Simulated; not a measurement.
**The substitutional impurity Mo_Al in AlN (F-43m) at charge +1**

Aim: the structure, spin and electronic states of Mo_Al in AlN (F-43m) with charge +1. The model is a cell of 54 host atoms with 1 Al taken out and 1 Mo put in.

Calculated with an electronic-structure code; plane-wave PAW DFT, r2SCAN; relaxation and single points of a defect supercell at fixed charge in a uniform background.

**1. The starting structure**

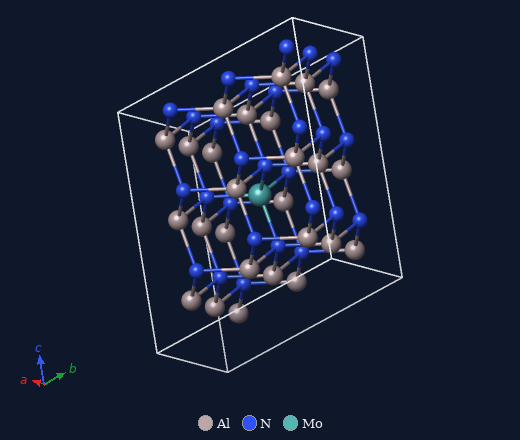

Start, viewed slightly off an axis; aluminium light grey, nitrogen blue, molybdenum teal.

The cell holds 54 atoms: 26 Al, 27 N and 1 Mo. Its edges and angles: a = 9.269 Å, b = 9.269 Å, c = 9.269 Å, α = 60.0°, β = 60.0°, γ = 60.0°. It derives from AlN (space group F-43m). Nearest the centre at fractional (0.333, 0.667, 0.667): Mo35 at 0.00 Å, N34 at 1.89 Å, N30 at 1.89 Å, N18 at 1.89 Å, N36 at 1.89 Å, Al23 at 3.09 Å, Al31 at 3.09 Å, Al5 at 3.09 Å. The cell carries charge +1.

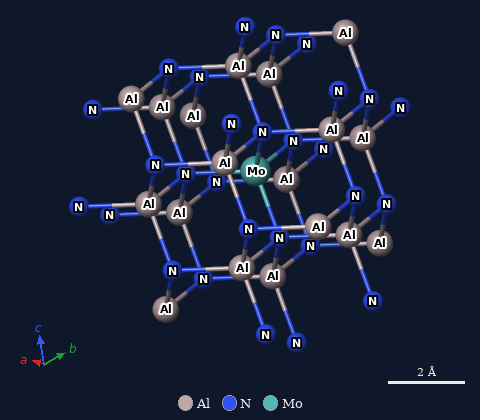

The atoms within 5 Å of the centre.

Structure file:

```xyz
54
Lattice="0.0000 6.5542 6.5542 6.5542 0.0000 6.5542 6.5542 6.5542 0.0000" Properties=species:S:1:pos:R:3 pbc="T T T"
Al    0.0000    0.0000    0.0000
N     1.0924    1.0924    1.0924
Al    2.1847    2.1847    0.0000
N     3.2771    3.2771    1.0924
Al    4.3695    4.3695    0.0000
N     5.4618    5.4618    1.0924
Al    2.1847    0.0000    2.1847
N     3.2771    1.0924    3.2771
Al    4.3695    2.1847    2.1847
N     5.4618    3.2771    3.2771
Al    6.5542    4.3695    2.1847
N     7.6466    5.4618    3.2771
Al    4.3695    0.0000    4.3695
N     5.4618    1.0924    5.4618
Al    6.5542    2.1847    4.3695
N     7.6466    3.2771    5.4618
Al    8.7389    4.3695    4.3695
N     9.8313    5.4618    5.4618
Al    0.0000    2.1847    2.1847
N     1.0924    3.2771    3.2771
Al    2.1847    4.3695    2.1847
N     3.2771    5.4618    3.2771
Al    4.3695    6.5542    2.1847
N     5.4618    7.6466    3.2771
Al    2.1847    2.1847    4.3695
N     3.2771    3.2771    5.4618
Al    4.3695    4.3695    4.3695
N     5.4618    5.4618    5.4618
Al    6.5542    6.5542    4.3695
N     7.6466    7.6466    5.4618
Al    4.3695    2.1847    6.5542
N     5.4618    3.2771    7.6466
Al    6.5542    4.3695    6.5542
N     7.6466    5.4618    7.6466
Mo    8.7389    6.5542    6.5542
N     9.8313    7.6466    7.6466
Al    0.0000    4.3695    4.3695
N     1.0924    5.4618    5.4618
Al    2.1847    6.5542    4.3695
N     3.2771    7.6466    5.4618
Al    4.3695    8.7389    4.3695
N     5.4618    9.8313    5.4618
Al    2.1847    4.3695    6.5542
N     3.2771    5.4618    7.6466
Al    4.3695    6.5542    6.5542
N     5.4618    7.6466    7.6466
Al    6.5542    8.7389    6.5542
N     7.6466    9.8313    7.6466
Al    4.3695    4.3695    8.7389
N     5.4618    5.4618    9.8313
Al    6.5542    6.5542    8.7389
N     7.6466    7.6466    9.8313
Al    8.7389    8.7389    8.7389
N     9.8313    9.8313    9.8313
```

Known beforehand: the electronic dielectric constant, 4.64, and the static one, 8.51, computed on the host (DFPT, PBEsol, on the r2SCAN cell), and a cell off the functional's own equilibrium shifts the ionic part.

The cell's shortest repeat is 9.3 Å.

Spin is on, and the cell's moment is fixed at 2 μB.

**2. Geometry, r2SCAN**

Each atom starts 0.05 Å or so off its site in a random direction: a symmetric start keeps its symmetry, and would miss off-centre moves and Jahn–Teller distortions. Forces are taken at one point at (¼, ¼, ¼). The cell holds 1 electron fewer than the neutral one, with a uniform background that keeps it neutral on the whole. The moment is locked at 2 μB to get this spin state; other moments, where tried, are runs of their own.

qp1_M2.relax/input.yaml

```yaml
crystal:
  lattice:
    - [0.0, 6.55418986, 6.55418986]
    - [6.55418986, 0.0, 6.55418986]
    - [6.55418986, 6.55418986, 0.0]
  atoms:
    - { symbol: Al, position: [0.0, 0.0, 0.0] }
    - { symbol: "N", position: [0.08333333, 0.08333333, 0.08333333] }
    - { symbol: Al, position: [0.0, 0.0, 0.33333333] }
    - { symbol: "N", position: [0.08333333, 0.08333333, 0.41666667] }
    - { symbol: Al, position: [0.0, 0.0, 0.66666667] }
    - { symbol: "N", position: [0.08333333, 0.08333333, 0.75] }
    - { symbol: Al, position: [0.0, 0.33333333, 0.0] }
    - { symbol: "N", position: [0.08333333, 0.41666667, 0.08333333] }
    - { symbol: Al, position: [0.0, 0.33333333, 0.33333333] }
    - { symbol: "N", position: [0.08333333, 0.41666667, 0.41666667] }
    - { symbol: Al, position: [0.0, 0.33333333, 0.66666667] }
    - { symbol: "N", position: [0.08333333, 0.41666667, 0.75] }
    - { symbol: Al, position: [0.0, 0.66666667, 0.0] }
    - { symbol: "N", position: [0.08333333, 0.75, 0.08333333] }
    - { symbol: Al, position: [0.0, 0.66666667, 0.33333333] }
    - { symbol: "N", position: [0.08333333, 0.75, 0.41666667] }
    - { symbol: Al, position: [0.0, 0.66666667, 0.66666667] }
    - { symbol: "N", position: [0.08333333, 0.75, 0.75] }
    - { symbol: Al, position: [0.33333333, 0.0, 0.0] }
    - { symbol: "N", position: [0.41666667, 0.08333333, 0.08333333] }
    - { symbol: Al, position: [0.33333333, 0.0, 0.33333333] }
    - { symbol: "N", position: [0.41666667, 0.08333333, 0.41666667] }
    - { symbol: Al, position: [0.33333333, 0.0, 0.66666667] }
    - { symbol: "N", position: [0.41666667, 0.08333333, 0.75] }
    - { symbol: Al, position: [0.33333333, 0.33333333, 0.0] }
    - { symbol: "N", position: [0.41666667, 0.41666667, 0.08333333] }
    - { symbol: Al, position: [0.33333333, 0.33333333, 0.33333333] }
    - { symbol: "N", position: [0.41666667, 0.41666667, 0.41666667] }
    - { symbol: Al, position: [0.33333333, 0.33333333, 0.66666667] }
    - { symbol: "N", position: [0.41666667, 0.41666667, 0.75] }
    - { symbol: Al, position: [0.33333333, 0.66666667, 0.0] }
    - { symbol: "N", position: [0.41666667, 0.75, 0.08333333] }
    - { symbol: Al, position: [0.33333333, 0.66666667, 0.33333333] }
    - { symbol: "N", position: [0.41666667, 0.75, 0.41666667] }
    - { symbol: Mo, position: [0.33333333, 0.66666667, 0.66666667], spin: 2.0 }
    - { symbol: "N", position: [0.41666667, 0.75, 0.75] }
    - { symbol: Al, position: [0.66666667, 0.0, 0.0] }
    - { symbol: "N", position: [0.75, 0.08333333, 0.08333333] }
    - { symbol: Al, position: [0.66666667, 0.0, 0.33333333] }
    - { symbol: "N", position: [0.75, 0.08333333, 0.41666667] }
    - { symbol: Al, position: [0.66666667, 0.0, 0.66666667] }
    - { symbol: "N", position: [0.75, 0.08333333, 0.75] }
    - { symbol: Al, position: [0.66666667, 0.33333333, 0.0] }
    - { symbol: "N", position: [0.75, 0.41666667, 0.08333333] }
    - { symbol: Al, position: [0.66666667, 0.33333333, 0.33333333] }
    - { symbol: "N", position: [0.75, 0.41666667, 0.41666667] }
    - { symbol: Al, position: [0.66666667, 0.33333333, 0.66666667] }
    - { symbol: "N", position: [0.75, 0.41666667, 0.75] }
    - { symbol: Al, position: [0.66666667, 0.66666667, 0.0] }
    - { symbol: "N", position: [0.75, 0.75, 0.08333333] }
    - { symbol: Al, position: [0.66666667, 0.66666667, 0.33333333] }
    - { symbol: "N", position: [0.75, 0.75, 0.41666667] }
    - { symbol: Al, position: [0.66666667, 0.66666667, 0.66666667] }
    - { symbol: "N", position: [0.75, 0.75, 0.75] }
  host:
    repeats: [3, 3, 3]
    atoms:
      - { symbol: Al, position: [0.0, 0.0, 0.0] }
      - { symbol: "N", position: [0.25, 0.25, 0.25] }
total_charge: 1
basis:
  ecutwfc: 500
  xc_grid: 2
hamiltonian:
  xc: r2scan
  pseudopotentials: { kind: paw, paw: { folder: soft_1 } }
kpoints:
  mp_grid: { grid: [1, 1, 1], shift: [0.25, 0.25, 0.25] }
magnetization:
  spin_polarized: true
  initial_magnetization: 2
  spin_locking: { lock_magnetization: hard }
scf:
  occupations: { method: fixed }
  max_iter: 60
output:
  forces: true
  charged_corrections:
    epsilon: 4.64
    static_epsilon: 8.51
    defect_position: [0.333333, 0.666667, 0.666667]
relax:
  f_tol: 0.02
  max_steps: 80
  random_displacement: { amplitude: 0.05, seed: 8518 }
checkpoint:
  write: "../qp1_M2.relax.run"
  compress: false
  write_wavefunctions: true
  write_every: 100000
```

Command:

```
$ dft run input.yaml --threads 4 --pin off --max-ram 7536MiB --backend cpu --events-out ev --progress --plain --runs-dir out
```

Numbers of over 12 decimals in the logs are rounded to 6 here.

The log of the run:

```text
[... repeated set-up lines and file paths are left out, and long positions are rounded to six places ...]
Warning: This run holds its total moment fixed (magnetization.spin_locking.lock_magnetization: hard) and mixes its density by anderson or broyden (scf.mixing.algorithm, typed or taken by auto). [...]
Engine: dft, aarch64-unknown-linux-gnu
Pseudopotentials: kind: paw
Pseudopotential: Al, paw, valence charge 3, recommended cutoff 500 eV (meta_gga), soft_1/Al.paw
Pseudopotential: N, paw, valence charge 5, recommended cutoff 500 eV (meta_gga), soft_1/N.paw
Pseudopotential: Mo, paw, valence charge 14, recommended cutoff 500 eV (meta_gga), soft_1/Mo.paw
Functional definition: r2SCAN
  parameter k0 = 0.174
  parameter k1 = 0.065
  parameter a1 = 4.9479
  exchange = r2scan_x(k0 = k0, k1 = k1, a1 = a1)
  correlation = r2scan_c
Crystal: 54 atoms, lattice volume = 563.102 Å³
Basis set: ecut = 500 eV, 14331 PW (Γ), exchange–correlation on 144×144×144 points (8 copies of the dense FFT grid, shifted against one another)
Bands: 168, of which v1, the nominal top of the filled ones, is band 113 counted from 1 (112 counted from 0)
Symmetry: 1 space group operations
k-points: 1
Non-local potential: Al, projectors of the file, l = 0: 2, l = 1: 2, l = 2: 1
Non-local potential: N, projectors of the file, l = 0: 2, l = 1: 2, l = 2: 1
Non-local potential: Mo, projectors of the file, l = 0: 3, l = 1: 2, l = 2: 2, l = 3: 1
PAW form: soft (Blöchl's): semilocal exchange-correlation on the pseudo side does not see the compensation charge
PAW frozen core: Al, regenerated for the run's functional (the file was generated under x = pbe(κ = 0.804, μ = 0.219515), c = pbe(β = 0.066725))
PAW frozen core: N, regenerated for the run's functional (the file was generated under x = pbe(κ = 0.804, μ = 0.219515), c = pbe(β = 0.066725))
PAW frozen core: Mo, regenerated for the run's functional (the file was generated under x = pbe(κ = 0.804, μ = 0.219515), c = pbe(β = 0.066725))
PAW one-centre angular grid: Al, 302 points (default); XC on 160 Gauss nodes
PAW one-centre angular grid: N, 302 points (default); XC on 160 Gauss nodes
PAW one-centre angular grid: Mo, 590 points (default); XC on 160 Gauss nodes
Initial density: superposition of atomic densities (chi_scale 0.1, normalization cell, long waves kept (reshape's long-wave potential 0.03 eV rms))
Starting moments: Σ|m| = 2 μB on 1 of 54 sites
Initial wavefunctions: pseudopotential atomic-orbital guess
Functional: x = r2scan, c = r2scan; τ floored in thin density (d = 2e-4 eV/Å³)
SCF iter   1: F=—  HF=-29527.864345 eV  |F-HF|=—  |Δ(HF+E_count)|=         —  Δρ=7.33e-2 (↑7.33e-2 ↓7.19e-2)  dr2=1.46e2  dr2_τ=4.02e0  dr2_m=5.25e-1  M=2.000 μB ∫|m|=2.104 μB  β_m=1.20  ethr=3.10e-3  ⟨swp⟩=5.0  Hψ=1078  notcnv=0  defer=100
preconditioner: auto → Resta (q_TF=auto, 2.343 Å⁻¹)  ε∞=3.4  [insulator: Δε(μ)=0.256 eV  Ē_g=15.033 eV  n_scr=112 (ndim 8)  ℏωp=23.1 eV  f_vac=0.000  ε∞_Penn≈3.4]
spin=Collinear: Resta preconditioning applied to the charge; magnetization (m = ρ↑ − ρ↓) channel mixes plain (no charge-response kernel on spin).
SCF iter   2: F=—  HF=-29499.097623 eV  |F-HF|=—  |Δ(HF+E_count)|=    2.88e1  Δρ=3.66e-2 (↑3.66e-2 ↓3.63e-2)  dr2=3.73e1  dr2_τ=3.70e-1  dr2_m=2.65e-2  M=2.000 μB ∫|m|=2.166 μB  β_m=1.20  ethr=3.10e-3  ⟨swp⟩=3.0  Hψ=593  notcnv=0  defer=105  κ⁻¹=1.0e0(r=1)
SCF iter   3: F=—  HF=-29494.579957 eV  |F-HF|=—  |Δ(HF+E_count)|=    4.52e0  Δρ=1.87e-2 (↑1.83e-2 ↓1.87e-2)  dr2=5.15e0  dr2_τ=4.99e-2  dr2_m=1.59e-2  M=2.000 μB ∫|m|=2.183 μB  β_m=1.20  ethr=3.10e-3  ⟨swp⟩=2.0  Hψ=524  notcnv=0  defer=103  κ⁻¹=6.4e-2(r=2)
SCF iter   4: F=—  HF=-29495.088479 eV  |F-HF|=—  |Δ(HF+E_count)|=   5.09e-1  Δρ=1.22e-2 (↑1.22e-2 ↓1.21e-2)  dr2=1.75e0  dr2_τ=2.49e-2  dr2_m=1.23e-3  M=2.000 μB ∫|m|=2.163 μB  β_m=1.20  ethr=2.28e-3  ⟨swp⟩=2.0  Hψ=364  notcnv=0  defer=101  κ⁻¹=8.7e-3(r=3)
SCF iter   5: F=—  HF=-29495.273773 eV  |F-HF|=—  |Δ(HF+E_count)|=   1.85e-1  Δρ=3.51e-3 (↑3.51e-3 ↓3.45e-3)  dr2=1.65e-1  dr2_τ=2.85e-3  dr2_m=5.47e-4  M=2.000 μB ∫|m|=2.152 μB  β_m=1.20  ethr=7.75e-4  ⟨swp⟩=2.0  Hψ=250  notcnv=0  defer=104  κ⁻¹=1.1e-3(r=4)
SCF iter   6: F=—  HF=-29495.291140 eV  |F-HF|=—  |Δ(HF+E_count)|=   1.74e-2  Δρ=1.07e-3 (↑9.19e-4 ↓1.07e-3)  dr2=1.32e-2  dr2_τ=2.75e-4  dr2_m=6.06e-4  M=2.000 μB ∫|m|=2.150 μB  β_m=1.20  ethr=7.31e-5  ⟨swp⟩=2.5  Hψ=413  notcnv=0  defer=106  κ⁻¹=4.1e-4(r=5)
SCF iter   7: F=—  HF=-29495.296035 eV  |F-HF|=—  |Δ(HF+E_count)|=   4.90e-3  Δρ=6.37e-4 (↑6.36e-4 ↓6.37e-4)  dr2=4.55e-3  dr2_τ=8.85e-5  dr2_m=3.33e-6  M=2.000 μB ∫|m|=2.150 μB  β_m=1.20  ethr=5.85e-6  ⟨swp⟩=2.0  Hψ=303  notcnv=0  defer=106  κ⁻¹=2.4e-5(r=6)
SCF iter   8: F=—  HF=-29495.296806 eV  |F-HF|=—  |Δ(HF+E_count)|=   7.71e-4  Δρ=3.02e-4 (↑3.02e-4 ↓3.02e-4)  dr2=1.10e-3  dr2_τ=2.07e-5  dr2_m=2.30e-6  M=2.000 μB ∫|m|=2.149 μB  β_m=1.20  ethr=2.01e-6  ⟨swp⟩=2.5  Hψ=467  notcnv=0  defer=106  κ⁻¹=5.0e-6(r=7)
SCF iter   9: F=—  HF=-29495.297209 eV  |F-HF|=—  |Δ(HF+E_count)|=   4.03e-4  Δρ=8.57e-5 (↑7.76e-5 ↓8.57e-5)  dr2=1.38e-4  dr2_τ=1.50e-6  dr2_m=1.15e-6  M=2.000 μB ∫|m|=2.149 μB  β_m=1.20  ethr=4.87e-7  ⟨swp⟩=2.0  Hψ=410  notcnv=0  defer=106  κ⁻¹=1.1e-6(r=8)
[...]
relax step   6: F+E_penalty+E_count = -29497.96149657 eV  Δ(F+E_penalty+E_count) = -9.274e-5 eV  max|allowed force component| = 5.554e-3 eV/Å  Δτ_max = 0.0013 Å  (6 SCF iters, accepted)
NSCF: frozen V_eff on 1 k-points
the band table was solved once a step of the walk had ended and its energy, with any forces and stress, was formed, with the checks that follow a solve (1939 applications of the Hamiltonian). They found nothing against the state; [...]
iter 1 solved again at ethr=2.85e-11 eV; its pass at ethr=3.10e-3 eV (dr2=6.45e-8 eV) is discarded
SCF iter   1: F=—  HF=-29497.961497 eV  |F-HF|=—  |Δ(HF+E_count)|=         —  Δρ=1.89e-6 (↑1.80e-6 ↓1.89e-6)  dr2=6.45e-8  dr2_τ=5.40e-10  dr2_m=3.64e-10  M=2.000 μB ∫|m|=2.178 μB  β_m=1.20  ethr=2.85e-11  ⟨swp⟩=1.0  Hψ=940  notcnv=0
SCF iter   2: F=-29497.961497 eV  HF=-29497.961497 eV  |F-HF|=2.80e-9  |Δ(HF+E_count)|=   5.78e-9  Δρ=1.34e-6 (↑1.33e-6 ↓1.34e-6)  dr2=3.58e-8  dr2_τ=2.58e-10  dr2_m=2.88e-11  M=2.000 μB ∫|m|=2.178 μB  ethr=2.85e-11  ⟨swp⟩=3.0  Hψ=687  notcnv=0
SCF 7 converged in 2 iterations: F = -29497.961497 eV  dr2 = 3.58e-8
NSCF: frozen V_eff on 1 k-points
the band table was solved once a step of the walk had ended and its energy, with any forces and stress, was formed, with the checks that follow a solve (1302 applications of the Hamiltonian). They found nothing against the state; [...]
SCF converged after 2 iterations
Stability not checked: this state was not tested for a lower state beside it, because the mixer in use, unlike msr1, does not test its closes by its own steps (another_mixer; see scf.mixing.algorithm and scf.lower_state_search)
Magnetization: 2.0000 μB (114.0000 up, 112.0000 down)
Absolute magnetization: 2.1828 μB (∫|ρ↑−ρ↓|, with the PAW one-centre terms)
Spin contamination: 0.0093 ħ² per cell (⟨S²⟩ above its minimum at these occupations)
Per-site moments (μB) at R_I (Å): [(3.7172640982167465e-5, 0.778753), (1.8742086430263064e-5, 0.777780), (3.7495913773714606e-5, 0.778715), [... 51 left out ...]
Free energy (F): -29497.961497 eV
Harris-Foulkes:  -29497.961497 eV  (|F-HF|=2.80e-9)
Internal energy: -29497.961497 eV  (E = F + TS)
E sigma→0 (E₀):  -29497.961497 eV
Fermi energy:    9.149009 (↑ 9.149009, ↓ 7.045933) eV
--- Per-component energies (eV) ---
  E_band       = 134.668014
  E_kinetic    = 4653.311637
  E_local      = -7407.704401  (includes V_loc(G=0)·N_el)
  E_nonlocal   = 1317.043400
  E_hartree    = 2796.723698
  E_xc         = -2725.383112
  E_vxc        = -3381.150732  (∫ρ·V_xc dr)
  E_paw        = -19088.957044  (= ΣΔE_a)
  E_vpaw       = -823.791613  (= ΣTr[D̂ρ^β])
  E_aug_tail   = -0.000162  (compensation charges beyond the density's cutoff)
  E_vtau       = 183.512221  (kinetic-family band-sum trace: ∫τ·v_τ [+ j·A + Jᵃ·Aᵃ] dr)
  E_ewald      = -9040.413251
  E_core_change = -2.582261  (= ΣΔE_core)
  E_smearing   = -0.000000  (= −TS)
  E_closure    = 0.000000  (closes the sum)
  E_deformation_potential = 17.554329  (in the stress; not in F)
  Σ components = -29497.961497   (vs F -29497.961497, Δ=0.00e0)
--- Forces (eV/Å), atoms counted from 1 ---
  atom   1  Al     0.00024261    -0.00064300     0.00073134
  atom   2  N     -0.00117947    -0.00062954    -0.00044479
  [... 2 atoms left out ...]
  atom   5  Al     0.00374488    -0.00009910     0.00064041
  [... 7 atoms left out ...]
  atom  13  Al     0.00233108     0.00075600     0.00027435
  [... 4 atoms left out ...]
  atom  18  N     -0.00121392     0.00100852     0.00026588
  [... 4 atoms left out ...]
  atom  23  Al     0.00135780     0.00236819    -0.00026295
  [... 6 atoms left out ...]
  atom  30  N      0.00169833    -0.00222050     0.00107082
  atom  31  Al    -0.00005009    -0.00168745    -0.00023888
  [... 2 atoms left out ...]
  atom  34  N      0.00026964    -0.00053904     0.00048636
  atom  35  Mo     0.00057361     0.00056975     0.00048745
  atom  36  N      0.00107639     0.00076069     0.00035411
  [... 16 atoms left out ...]
  atom  53  Al     0.00219170    -0.00073277     0.00023309
  [... 1 atom left out ...]
  max |Σ_I F_I| component: 1.31e-2 eV/Å
--- Charged-cell corrections in eV (Makov–Payne, q = +1.000 e, ε = 8.510) ---
  F (periodic)     = -29497.961497  (uncorrected; the corrections below are reported, never added to it)
  E_corr1          = +0.295917  (monopole, q²α_M/2εL)
  F Makov-Payne    = -29497.665580  (F + E_corr1; no measured alignment; for a localised charge, not one spread in a band: unchecked)
  no potential alignment in this run, which stands beside a crystal: run the host's input off dft write-host-input, and read the two finished runs by dft place-levels (neither reads a slab, a wire or a sheet, whose cell leaves a vacuum)
--- Band table (eV) ---
  k-point 0 ↑: bands = ["-54.6066", "-28.2077", "-28.1981", "-28.1980", [... 160 left out ...] "18.4019", "18.4880", "18.4882", "18.4989"]
  k-point 0 ↓: bands = ["-53.3116", "-26.7618", "-26.7616", "-26.7043", [... 160 left out ...] "18.4571", "18.5416", "18.5461", "18.5463"]
--- Relaxed structure (6 steps of the walk, 5 accepted, 0 SCFs on fresh bases) ---
  F+E_penalty+E_count = -29497.96149657 eV   max|allowed force component| = 5.554e-3 eV/Å
  atoms:
    - { symbol: Al, position: [-0.000802, -5.928497019442398e-5, 0.001037] }
    - { symbol: N, position: [0.083244, 0.083108, 0.084198] }
    [... 2 atoms left out ...]
    - { symbol: Al, position: [-0.003857, 0.005602, 0.666208] }
    [... 7 atoms left out ...]
    - { symbol: Al, position: [-0.003858, 0.665155, 0.006653] }
    [... 4 atoms left out ...]
    - { symbol: N, position: [0.070594, 0.754090, 0.755131] }
    [... 4 atoms left out ...]
    - { symbol: Al, position: [0.331920, 0.004291, 0.666191] }
    [... 6 atoms left out ...]
    - { symbol: N, position: [0.420895, 0.403780, 0.755142] }
    - { symbol: Al, position: [0.331927, 0.665122, 0.005374] }
    [... 2 atoms left out ...]
    - { symbol: N, position: [0.420862, 0.754060, 0.404892] }
    - { symbol: Mo, position: [0.331811, 0.665002, 0.666107] }
    - { symbol: N, position: [0.419621, 0.752810, 0.753892] }
    [... 16 atoms left out ...]
    - { symbol: Al, position: [0.671100, 0.665113, 0.666197] }
    [... 1 atom left out ...]
```

The job ended after 1.9 min (4 threads of Arm Neoverse V1, shared host; peak memory 1.9 GiB).

(Part 1 of 2 ends here.)

[Logs are printed without paths, hosts, clocks, repeated set-up lines and the standing remarks that a program may print on its own settings, such as how far it seeks lower states.]

[Hosts, paths, dates, database ids (printed as entryN), source tags and the programs' standing remarks are cut or masked in the printed files.]

[A defect's name tells the site on which it was built; relaxed atoms can leave that site.]

[For some hosts the program warned that the k-mesh of the response run may be too coarse for force constants and the static dielectric constant; such warnings are not shown here.]
